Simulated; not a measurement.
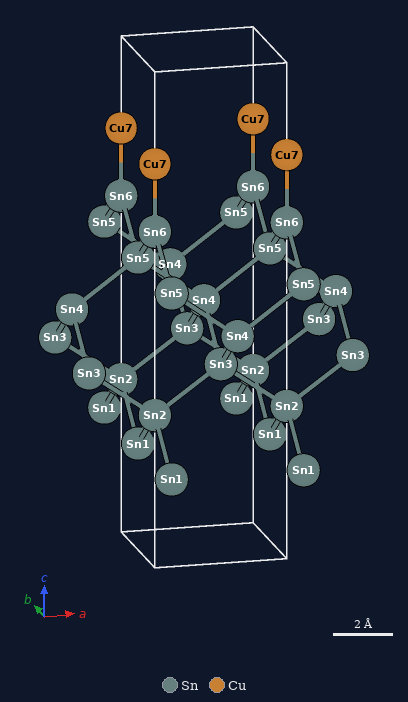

The input geometry (ball-and-stick view of the cell of the calculation, with the vacuum cut short, seen slightly off an axis; bonded neighbours outside the cell are drawn too; atoms are numbered from 1 in the order of the input).

Single-point calculation of CuSn₆

The run: single-point calculation of CuSn₆ (slab, 7 atoms in the cell). Method and program: DFT, PBEsol, plane waves, PAW, no spin polarisation.

The structure derives from an entry of the Crystallography Open Database. Figures and captions count atoms from 1; the log counts them from 0 in places.

## The input
```yaml
crystal:
  lattice:
    - [4.6255804272, 0.0, 0.0]
    - [0.0, 4.6255804272, 0.0]
    - [0.0, 0.0, 27.1769482175]
  atoms:
    - { symbol: Sn, position: [0.0, 0.5, 0.3127650659] }
    - { symbol: Sn, position: [0.0, 0.0, 0.3729406835] }
    - { symbol: Sn, position: [0.5, 0.0, 0.4331163011] }
    - { symbol: Sn, position: [0.5, 0.5, 0.4929010697] }
    - { symbol: Sn, position: [0.0, 0.5, 0.5543180505] }
    - { symbol: Sn, position: [0.0, 0.0, 0.6112859001] }
    - { symbol: Cu, position: [0.0, 0.0, 0.699272188] }
basis:
  ecutwfc: 420
kpoints:
  mp_grid: { grid: [6, 6, 1], shift: [0.5, 0.5, 0.0] }
hamiltonian:
  xc: pbesol
scf:
  occupations: { method: methfessel_paxton, width: 0.025 }
output:
  forces: true
  eigenvalues: true
efield:
  axis: 3
  dipole_correction: true
  ramp_width: 0.04
```

Run on 1 thread of AMD EPYC (Zen 3), 32 GiB of memory available, shared host.

Run as:
```bash
dft run input.yaml --threads 1 --pin off --max-ram 2560MiB --backend cpu --events-out ev --progress --plain --runs-dir out
```

## Log
```
Engine: dft, x86_64-unknown-linux-gnu
Pseudopotentials: kind: paw
Pseudopotential: Sn, paw, valence charge 14, recommended cutoff 420 eV (normal), Sn.paw
Pseudopotential: Cu, paw, valence charge 19, recommended cutoff 420 eV (normal), Cu.paw
Functional definition: PBEsol
  exchange = pbesol_x
  correlation = pbesol_c
Crystal: 7 atoms, lattice volume = 581.478 Å³
Basis set: ecut = 420 eV, 11387 PW (Γ), exchange–correlation on 64×64×384 points (8 copies of the dense FFT grid, shifted against one another)
Bands: 62, of which v1, the nominal top of the filled ones, is band 52 counted from 1 (51 counted from 0)
Symmetry: 4 space group operations
Space group: Pmm2 (ITA 25), of the structure as read, at distance tolerance 8.3e-5 Å
k-points: 9 of 36
Non-local potential: Sn, projectors of the file, l = 0: 2, l = 1: 2, l = 2: 2, l = 3: 2
Non-local potential: Cu, projectors of the file, l = 0: 3, l = 1: 2, l = 2: 3, l = 3: 1
PAW form: soft (Blöchl's): semilocal exchange-correlation on the pseudo side does not see the compensation charge
PAW frozen core: Sn, regenerated for the run's functional, and the local potential with it (the file was generated under x = pbe(κ = 0.804, μ = 0.2195149727645171), c = pbe(β = 0.06672455060314922))
PAW frozen core: Cu, regenerated for the run's functional, and the local potential with it (the file was generated under x = pbe(κ = 0.804, μ = 0.2195149727645171), c = pbe(β = 0.06672455060314922))
PAW one-centre angular grid: Sn, 590 points (default); XC on 64 Gauss nodes
PAW one-centre angular grid: Cu, 590 points (default); XC on 64 Gauss nodes
Initial density: superposition of atomic densities (neutral atoms: chi_scale 0, normalization atom), corrected by the library's trained network
Initial wavefunctions: pseudopotential atomic-orbital guess
Functional: x = pbesol(κ = 0.804, μ = 0.12345679012345678), c = pbesol(β = 0.046)
SCF iter   1: F=—  HF=-42282.735060 eV  |F-HF|=—  |Δ(HF+E_count)|=         —  Δρ=3.29e-3  dr2=3.31e-1  ethr=1.77e-3  p=0.132 e·Å  D=4.12e-2 V/Å  ΔV_dip=-1.12 eV  dr2_dipole=1.62e-1  V_vac-E_F(+/−)=3.61/4.73 eV  ⟨swp⟩=7.9  Hψ=2334  notcnv=0  defer=4
efield: sawtooth ramp at fractional position 0.9860 (placed from the atoms, in the widest stretch of the axis that holds none; the zero of the levels goes with the place), width 0.0400; the density the first Hamiltonian is built on has a dipole p = 0.132 e·Å; the dipole correction subtracts the counter field D = 4.12e-2 V/Å, which shifts the + side's vacuum level by -1.12 eV against the − side's; the planar-averaged density in the ramp window peaks in size at 3.4e-6 e/Å³
preconditioner: auto → LDOS  [insulator: Δε(μ)=0.022 eV  Ē_g=17.113 eV  σ=0.025 eV  W_gap=0.53  n_scr=96 (ndim 8)  ℏωp=15.0 eV  f_vac=0.543  D(μ)=9.40/eV (n_scr^D=50)  ε∞_Penn≈1.8  β→1.0]
SCF iter   2: F=—  HF=-42282.733382 eV  |F-HF|=—  |Δ(HF+E_count)|=   1.68e-3  S|Δr|=    0.00e0  Δρ=4.79e-3  dr2=1.38e-1  ethr=3.22e-4  p=0.153 e·Å  D=4.76e-2 V/Å  ΔV_dip=-1.29 eV  dr2_dipole=3.94e-2  V_vac-E_F(+/−)=3.47/4.76 eV  ⟨swp⟩=3.4  Hψ=1171  notcnv=0  defer=39
SCF iter   3: F=—  HF=-42282.715043 eV  |F-HF|=—  |Δ(HF+E_count)|=   1.83e-2  S|Δr|=    0.00e0  Δρ=2.39e-3  dr2=8.02e-2  ethr=1.34e-4  p=0.162 e·Å  D=5.03e-2 V/Å  ΔV_dip=-1.37 eV  dr2_dipole=3.33e-2  V_vac-E_F(+/−)=3.39/4.76 eV  ⟨swp⟩=2.1  Hψ=1039  notcnv=0  defer=39
SCF iter   4: F=—  HF=-42282.708729 eV  |F-HF|=—  |Δ(HF+E_count)|=   6.31e-3  S|Δr|=    0.00e0  Δρ=7.28e-4  dr2=1.85e-2  ethr=7.79e-5  p=0.170 e·Å  D=5.30e-2 V/Å  ΔV_dip=-1.44 eV  dr2_dipole=7.98e-3  V_vac-E_F(+/−)=3.33/4.77 eV  ⟨swp⟩=2.0  Hψ=799  notcnv=0  defer=39
SCF iter   5: F=—  HF=-42282.707983 eV  |F-HF|=—  |Δ(HF+E_count)|=   7.46e-4  S|Δr|=    0.00e0  Δρ=3.25e-4  dr2=2.40e-3  ethr=1.80e-5  p=0.177 e·Å  D=5.52e-2 V/Å  ΔV_dip=-1.50 eV  dr2_dipole=4.26e-4  V_vac-E_F(+/−)=3.28/4.78 eV  ⟨swp⟩=2.0  Hψ=562  notcnv=0  defer=39
SCF iter   6: F=—  HF=-42282.708153 eV  |F-HF|=—  |Δ(HF+E_count)|=   1.70e-4  S|Δr|=    0.00e0  Δρ=1.71e-4  dr2=3.27e-4  ethr=2.33e-6  p=0.177 e·Å  D=5.50e-2 V/Å  ΔV_dip=-1.50 eV  dr2_dipole=6.58e-6  V_vac-E_F(+/−)=3.30/4.79 eV  ⟨swp⟩=1.9  Hψ=543  notcnv=0  defer=39
SCF iter   7: F=—  HF=-42282.708231 eV  |F-HF|=—  |Δ(HF+E_count)|=   7.80e-5  S|Δr|=    0.00e0  Δρ=9.63e-5  dr2=7.65e-5  ethr=3.17e-7  p=0.177 e·Å  D=5.50e-2 V/Å  ΔV_dip=-1.49 eV  dr2_dipole=1.38e-6  V_vac-E_F(+/−)=3.31/4.80 eV  ⟨swp⟩=2.9  Hψ=950  notcnv=0  defer=39
SCF iter   8: F=—  HF=-42282.708400 eV  |F-HF|=—  |Δ(HF+E_count)|=   1.69e-4  S|Δr|=    0.00e0  Δρ=5.47e-5  dr2=3.74e-5  ethr=7.43e-8  p=0.177 e·Å  D=5.50e-2 V/Å  ΔV_dip=-1.50 eV  dr2_dipole=7.23e-6  V_vac-E_F(+/−)=3.31/4.81 eV  ⟨swp⟩=2.0  Hψ=917  notcnv=0  defer=39
SCF iter   9: F=—  HF=-42282.708424 eV  |F-HF|=—  |Δ(HF+E_count)|=   2.36e-5  S|Δr|=    0.00e0  Δρ=3.12e-5  dr2=1.27e-5  ethr=3.63e-8  p=0.177 e·Å  D=5.51e-2 V/Å  ΔV_dip=-1.50 eV  dr2_dipole=3.64e-6  V_vac-E_F(+/−)=3.31/4.81 eV  ⟨swp⟩=2.0  Hψ=726  notcnv=0  defer=39
SCF iter  10: F=—  HF=-42282.708431 eV  |F-HF|=—  |Δ(HF+E_count)|=   7.16e-6  S|Δr|=    0.00e0  Δρ=1.40e-5  dr2=2.39e-6  ethr=1.23e-8  p=0.177 e·Å  D=5.51e-2 V/Å  ΔV_dip=-1.50 eV  dr2_dipole=1.38e-8  V_vac-E_F(+/−)=3.31/4.81 eV  ⟨swp⟩=2.0  Hψ=947  notcnv=0  defer=39
SCF iter  11: F=—  HF=-42282.708431 eV  |F-HF|=—  |Δ(HF+E_count)|=   7.38e-7  S|Δr|=    0.00e0  Δρ=6.78e-6  dr2=1.15e-6  ethr=2.32e-9  p=0.177 e·Å  D=5.51e-2 V/Å  ΔV_dip=-1.50 eV  dr2_dipole=5.60e-8  V_vac-E_F(+/−)=3.31/4.81 eV  ⟨swp⟩=2.0  Hψ=947  notcnv=0  defer=39
SCF iter  12: F=—  HF=-42282.708432 eV  |F-HF|=—  |Δ(HF+E_count)|=   3.16e-7  S|Δr|=    0.00e0  Δρ=5.61e-6  dr2=5.70e-7  ethr=1.12e-9  p=0.177 e·Å  D=5.51e-2 V/Å  ΔV_dip=-1.50 eV  dr2_dipole=1.40e-8  V_vac-E_F(+/−)=3.31/4.81 eV  ⟨swp⟩=2.0  Hψ=582  notcnv=0  defer=39
SCF iter  13: F=—  HF=-42282.708432 eV  |F-HF|=—  |Δ(HF+E_count)|=   1.27e-7  S|Δr|=    0.00e0  Δρ=2.32e-6  dr2=1.40e-7  ethr=5.53e-10  p=0.177 e·Å  D=5.51e-2 V/Å  ΔV_dip=-1.50 eV  dr2_dipole=1.24e-8  V_vac-E_F(+/−)=3.31/4.81 eV  ⟨swp⟩=2.0  Hψ=619  notcnv=0  defer=39
SCF iter  14: F=-42282.708432 eV  HF=-42282.708432 eV  |F-HF|=9.96e-9  |Δ(HF+E_count)|=   1.02e-8  S|Δr|=    0.00e0  Δρ=1.57e-6  dr2=4.06e-8  ethr=9.71e-11  p=0.177 e·Å  D=5.51e-2 V/Å  ΔV_dip=-1.50 eV  dr2_dipole=7.96e-9  V_vac-E_F(+/−)=3.31/4.81 eV  ⟨swp⟩=14.2  Hψ=2267  notcnv=0
SCF 1 converged in 14 iterations: F = -42282.708432 eV  dr2 = 4.06e-8
  greatest PAW one-centre occupation: 1.000 electrons in one spin orbital (limit 2), on the Cu atom at site 6 (counted from 0), in its partial waves of l = 0
```

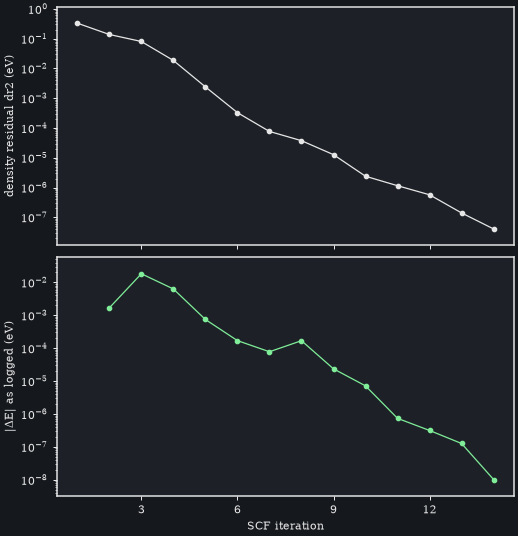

Convergence of the self-consistent field: density residual dr2 and size of the energy change against the SCF iteration. The residual falls at every step.

```
SCF converged after 14 iterations
Stability not checked: this state was not tested for a lower state beside it, because cold or Methfessel-Paxton smearing, or corrected tetrahedra, fill the levels in a way that the test cannot read (fill_not_monotonic; see scf.lower_state_search)
Free energy (F): -42282.708432 eV
Harris-Foulkes:  -42282.708432 eV  (|F-HF|=9.96e-9)
Internal energy: -42282.707649 eV  (E = F + TS)
E sigma→0 (E₀):  -42282.708236 eV
Entropy (-TS):   -0.000783 eV (-0.112 meV/atom)
Fermi energy:    0.416329 eV
Dipole field:    D = 0.055021 V/Å  (p = 0.176807 e·Å, saw-weighted, corrected)
Work function:   Φ+ = 3.3111 eV   Φ− = 4.8064 eV
Levels:          The Fermi level and band energies are counted from a zero that moves with the ramp; work functions are not
--- Per-component energies (eV) ---
  E_band       = -1987.477337
  E_kinetic    = 1421.412699
  E_local      = -74920.262834  (includes V_loc(G=0)·N_el)
  E_nonlocal   = 222.879088
  E_hartree    = 37289.674162
  E_xc         = -2355.516927
  E_vxc        = -685.102737  (∫ρ·V_xc dr)
  E_paw        = -26032.165791  (= ΣΔE_a)
  E_vpaw       = -2605.652623  (= ΣTr[D̂ρ^β])
  E_aug_tail   = 0.000264  (compensation charges beyond the density's cutoff)
  E_efield     = 0.004864  (sawtooth field / dipole correction)
  E_vefield    = -0.063291  (∫n·V_field dr)
  E_ewald      = 22089.351584
  E_core_change = 1.915241  (= ΣΔE_core)
  E_smearing   = -0.000783  (= −TS)
  E_closure    = 0.000000  (closes the sum)
  Σ components = -42282.708432   (vs F -42282.708432, Δ=0.00e0)
--- Forces (eV/Å), atoms counted from 1 ---
  atom   1  Sn    -0.00000000     0.00000000    -0.23898650
  atom   2  Sn     0.00000000     0.00000000     0.17332662
  atom   3  Sn     0.00000000     0.00000000     0.03129887
  atom   4  Sn     0.00000000     0.00000000     0.01105823
  atom   5  Sn    -0.00000000     0.00000000    -0.06050096
  atom   6  Sn     0.00000000     0.00000000     0.06754901
  atom   7  Cu     0.00000000     0.00000000     0.01626274
  max |Σ_I F_I| component: 8.02e-6 eV/Å
--- Band table (eV; the first three rows and the last of 9) ---
  k-point 0: bands = ["-111.0389", "-68.7799", "-68.5372", "-68.5006", "-21.2119", "-21.1674", "-21.1122", "-21.0835", "-21.0764", "-21.0251", "-21.0040", "-20.9735", "-20.9271", "-20.9129", "-20.8466", "-20.8287", "-20.8062", "-20.8014", "-20.7568", "-20.7088", "-20.6889", "-20.6632", "-20.6550", "-20.6359", "-20.6163", "-20.5706", "-20.5638", "-20.5321", "-20.4862", "-20.3547", "-20.3215", "-20.3153", "-20.2977", "-20.2056", "-9.4986", "-8.6677", "-7.4383", "-5.8420", "-4.1535", "-2.4823", "-1.9625", "-1.8425", "-1.7109", "-1.5512", "-1.5192", "-1.4865", "-1.4231", "-1.1334", "-0.6278", "-0.4072", "0.4006", "1.0229", "1.4953", "1.8668", "1.9946", "2.1039", "2.4581", "2.5641", "2.8682", "3.4762", "3.9238", "4.4863"]
  k-point 1: bands = ["-111.0389", "-68.7799", "-68.5372", "-68.5006", "-21.2258", "-21.1740", "-21.1232", "-21.0743", "-21.0526", "-21.0202", "-21.0044", "-20.9826", "-20.9203", "-20.9162", "-20.8579", "-20.8386", "-20.7922", "-20.7797", "-20.7504", "-20.7185", "-20.7041", "-20.6668", "-20.6573", "-20.6460", "-20.6003", "-20.5666", "-20.5547", "-20.5363", "-20.4695", "-20.3588", "-20.3254", "-20.3185", "-20.3081", "-20.1982", "-9.1618", "-8.3687", "-7.1333", "-6.1622", "-4.7358", "-3.4254", "-2.6208", "-1.9166", "-1.8127", "-1.7378", "-1.5538", "-1.4670", "-1.4320", "-1.2761", "-0.6841", "-0.5116", "0.2006", "0.9590", "1.5357", "1.7741", "2.1627", "2.3717", "3.2514", "3.3927", "3.7167", "4.1429", "4.2463", "4.4677"]
  k-point 2: bands = ["-111.0389", "-68.7799", "-68.5372", "-68.5006", "-21.2192", "-21.1935", "-21.1309", "-21.0705", "-21.0534", "-21.0153", "-20.9873", "-20.9787", "-20.9481", "-20.9254", "-20.8446", "-20.8144", "-20.7882", "-20.7671", "-20.7567", "-20.7301", "-20.7174", "-20.6690", "-20.6509", "-20.6437", "-20.5897", "-20.5623", "-20.5504", "-20.5425", "-20.4674", "-20.3883", "-20.3226", "-20.3160", "-20.2778", "-20.2122", "-8.5749", "-8.0488", "-7.0538", "-6.2534", "-5.4738", "-4.7113", "-2.7663", "-1.9801", "-1.7893", "-1.6694", "-1.5053", "-1.4426", "-1.3246", "-1.0681", "-0.9010", "-0.6079", "-0.1222", "1.0323", "1.5791", "1.6371", "2.0673", "2.2240", "2.7243", "3.5935", "3.9672", "4.1170", "4.3383", "4.7161"]
  k-point 8: bands = ["-111.0389", "-68.7799", "-68.5372", "-68.5006", "-21.2227", "-21.2008", "-21.1159", "-21.0738", "-21.0530", "-21.0163", "-20.9900", "-20.9740", "-20.8986", "-20.8872", "-20.8689", "-20.8568", "-20.8083", "-20.7875", "-20.7496", "-20.7191", "-20.7085", "-20.6739", "-20.6585", "-20.6317", "-20.5837", "-20.5604", "-20.5549", "-20.5411", "-20.4635", "-20.3953", "-20.3329", "-20.3267", "-20.2686", "-20.1990", "-7.6239", "-7.2088", "-6.7975", "-6.4315", "-6.0747", "-5.5589", "-2.6147", "-2.3290", "-2.1452", "-1.8796", "-1.8532", "-1.5898", "-1.4965", "-1.4707", "-1.4048", "-1.1454", "-0.1631", "-0.0375", "0.3969", "1.3908", "2.1649", "2.3961", "2.7849", "2.9608", "3.7291", "3.7600", "4.6304", "4.8432"]
```

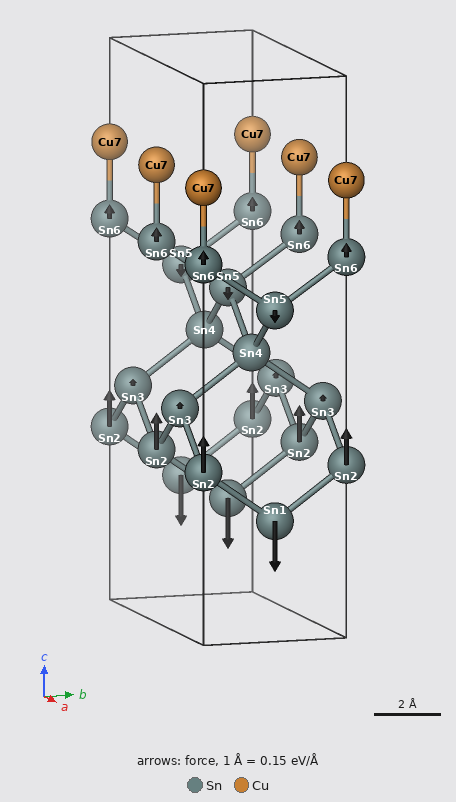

Forces on the atoms as black arrows (ball-and-stick view of the 2 × 1 repeat of the cell, with the vacuum cut short, seen slightly off an axis; atoms are numbered from 1 in the order of the input); the smallest are left out. The largest act on Sn1 (0.24 eV/Å); Sn2 (0.17 eV/Å). The geometry is not a stationary point of this energy.

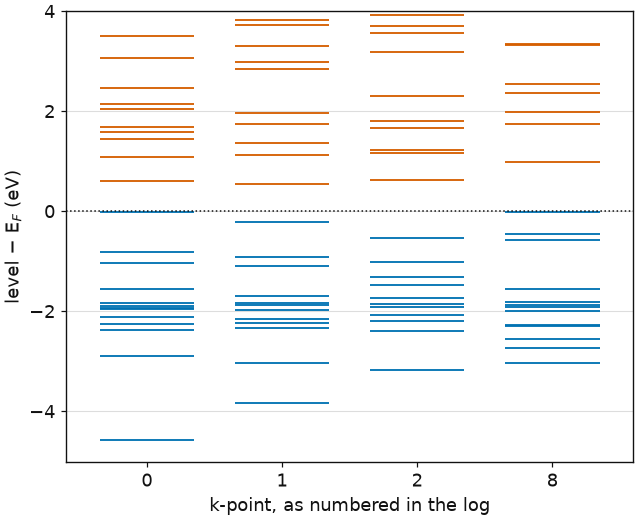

Kohn–Sham levels near the Fermi level (dotted) at the few k-points that the log prints; levels within 0.02 eV of each other stand side by side. The system is metallic on the full mesh.

## Results in brief

| quantity | value |
| --- | --- |
| outcome | converged |
| electrons treated | 103 |
| free energy | −42282.7084 eV |
| Fermi energy | 0.416 eV |
| gap on the k-point mesh | none (metallic) |
| largest force (length of the vector) | 0.239 eV/Å |
| wall time | 34 s |
| peak memory | 0.79 GiB |

Settings chosen away from the usual ones: kpoints.mp_grid.shift set to [0.5, 0.5, 0.0]; scf.occupations.method set to methfessel_paxton (from gaussian); scf.occupations.width set to 0.025 (from 0.1).
